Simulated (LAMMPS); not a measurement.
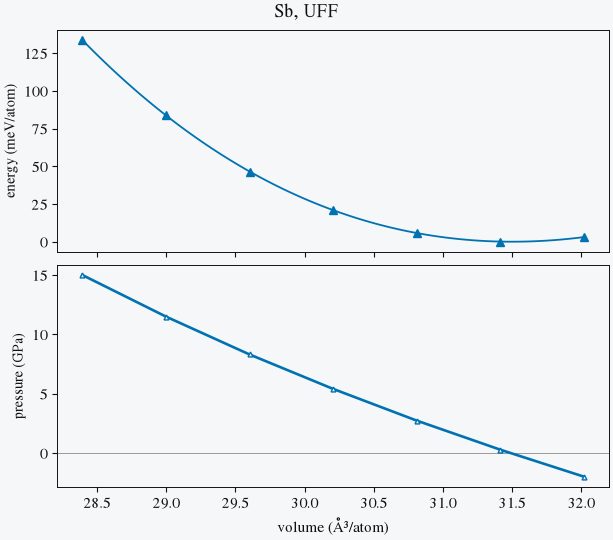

Method: interatomic potential or force field; energies at scaled volumes of the given cell, shape and fractions fixed unless a setting frees them, counted from the fit's minimum, third-order Birch-Murnaghan fit (LAMMPS 22 Jul 2025 update 4).

method UFF; potentials UFF.

Cell as given: a = 4.507 Å, b = 4.507 Å, c = 4.507 Å, α = 57.11°, β = 57.11°, γ = 57.11°; 2 atoms.

Caption: Energy and pressure against volume for Sb, space group R-3m (No. 166).

A third-order Birch–Murnaghan fit gives V0 = 31.50 Å³/atom, B0 = 118 GPa and B′ = 4.0. The energy is 134 meV/atom at volume 28.39 Å³/atom and 3 meV/atom at 32.02 Å³/atom; the lowest computed point is at volume 31.41 Å³/atom (0 meV/atom). The pressure falls from 14.99 GPa at volume 28.39 Å³/atom to −1.99 GPa at 32.02 Å³/atom, and changes sign near 31.49 Å³/atom.

Limits of the calculation: UFF without charges types by coordination; the method fails on this cell; shape and atomic fractions are frozen while scaling, which makes layered, chain and framework solids too stiff.

Input file:
```
units real
atom_style molecular
boundary p p p
atom_modify map array
pair_style lj/cut 12.5
pair_modify mix geometric tail yes
bond_style harmonic
angle_style hybrid fourier
dihedral_style harmonic
improper_style fourier
special_bonds lj 0.0 0.0 1.0
read_data data.Sb
neighbor 2.0 bin
neigh_modify every 1 delay 0 check yes one 10000 page 200000
group cell id 1:2
thermo_style custom step temp pe ke etotal press pxx pyy pzz pyz pxz pxy lx ly lz xy xz yz fmax
thermo_modify norm no format float %.10g
thermo 1
dump d cell custom 1 dump.txt id type xsu ysu zsu fx fy fz
dump_modify d sort id format float %.9g
run 0
undump d
thermo 0
thermo_style custom step pe press vol pxx pyy pzz pyz pxz pxy fmax
thermo_modify norm no format float %.10g
change_box all x scale 0.979586108716 y scale 0.979586108716 z scale 0.979586108716 xy final $(xy*0.979586108716) xz final $(xz*0.979586108716) yz final $(yz*0.979586108716) remap units box
run 0
print "eos $(vol/atoms:%.8f) $(pe/atoms:%.9f) $(press:%.4f)"
change_box all x scale 1.007042485551 y scale 1.007042485551 z scale 1.007042485551 xy final $(xy*1.007042485551) xz final $(xz*1.007042485551) yz final $(yz*1.007042485551) remap units box
run 0
print "eos $(vol/atoms:%.8f) $(pe/atoms:%.9f) $(press:%.4f)"
change_box all x scale 1.006896769663 y scale 1.006896769663 z scale 1.006896769663 xy final $(xy*1.006896769663) xz final $(xz*1.006896769663) yz final $(yz*1.006896769663) remap units box
run 0
print "eos $(vol/atoms:%.8f) $(pe/atoms:%.9f) $(press:%.4f)"
change_box all x scale 1.006756961724 y scale 1.006756961724 z scale 1.006756961724 xy final $(xy*1.006756961724) xz final $(xz*1.006756961724) yz final $(yz*1.006756961724) remap units box
run 0
print "eos $(vol/atoms:%.8f) $(pe/atoms:%.9f) $(press:%.4f)"
change_box all x scale 1.006622709560 y scale 1.006622709560 z scale 1.006622709560 xy final $(xy*1.006622709560) xz final $(xz*1.006622709560) yz final $(yz*1.006622709560) remap units box
run 0
print "eos $(vol/atoms:%.8f) $(pe/atoms:%.9f) $(press:%.4f)"
change_box all x scale 1.006493688448 y scale 1.006493688448 z scale 1.006493688448 xy final $(xy*1.006493688448) xz final $(xz*1.006493688448) yz final $(yz*1.006493688448) remap units box
run 0
print "eos $(vol/atoms:%.8f) $(pe/atoms:%.9f) $(press:%.4f)"
change_box all x scale 1.006369598483 y scale 1.006369598483 z scale 1.006369598483 xy final $(xy*1.006369598483) xz final $(xz*1.006369598483) yz final $(yz*1.006369598483) remap units box
run 0
print "eos $(vol/atoms:%.8f) $(pe/atoms:%.9f) $(press:%.4f)"
```

Command:
```bash
lmp -in in.lammps -log none -nocite
```

Time and hardware: the LAMMPS run behind this took 0.16 s (wall time) on one thread of Arm Neoverse N1. The host was shared with other jobs.
